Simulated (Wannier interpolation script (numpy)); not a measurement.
# Spin Hall conductivity of BaHg by two programs

BaHg in the cubic space group Pm3̄m, a = 4.179 Å. The same cell went through two programs with PBEsol and spin–orbit coupling: the unnamed code with PAW potentials and a cutoff of 420 eV, Quantum ESPRESSO with norm-conserving potentials and 612 eV. Both sets of Wannier functions (4 × 4 × 4 k-points) were summed by one script, so the plot compares the states and their Wannier functions, not the sum. σ^z_xy is the flow along x of spin along z, driven by a field along y. Values are in (ħ/e) S/cm and double in the other common unit, ħ/2e.

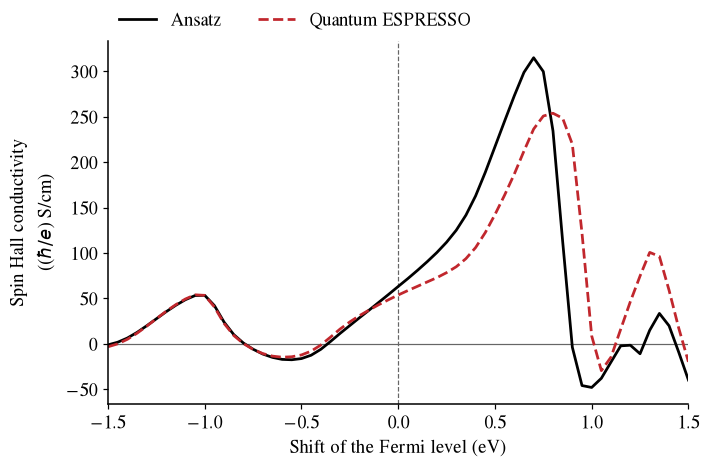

At the Fermi level the spin Hall conductivity σ^z_xy is 63 with the unnamed code and 54 (ħ/e) S/cm with Quantum ESPRESSO. Over the range shown the curves lie at most 224 (ħ/e) S/cm apart, at +0.90 eV, or 71 % of the largest value. What impurities add to the effect isn't part of this sum. The structure is taken as given: this run doesn't tell whether it is the form that the compound takes at room conditions.

Unless a measurement is named, the values are calculated.

Measured cost of this study's runs, whether or not they are used above (PBEsol, spin-orbit, BaHg, 2 atoms), on shared hosts:

| program | run | k-mesh | cutoff | hardware | wall time |
| --- | --- | --- | --- | --- | --- |
| Wannier interpolation script | sums over meshes up to 76×76×76 | 4×4×4 | 420 eV | 2 threads of Arm Neoverse V1 | 60 s |
| Quantum ESPRESSO's pw.x | SCF | 5×5×5 | 612.3 eV | 2 MPI ranks of Arm Neoverse V1 | 27 s |
| Quantum ESPRESSO's pw.x | states at fixed density | 4×4×4 | 612.3 eV | 2 MPI ranks of Arm Neoverse V1 | 4.2 min |
| Wannier interpolation script | sums over meshes up to 76×76×76 | 4×4×4 | 612.3 eV | 2 threads of Arm Neoverse V1 | 55 s |

Each time is that of one step. Some steps read the files of earlier runs, which need not all be listed here.
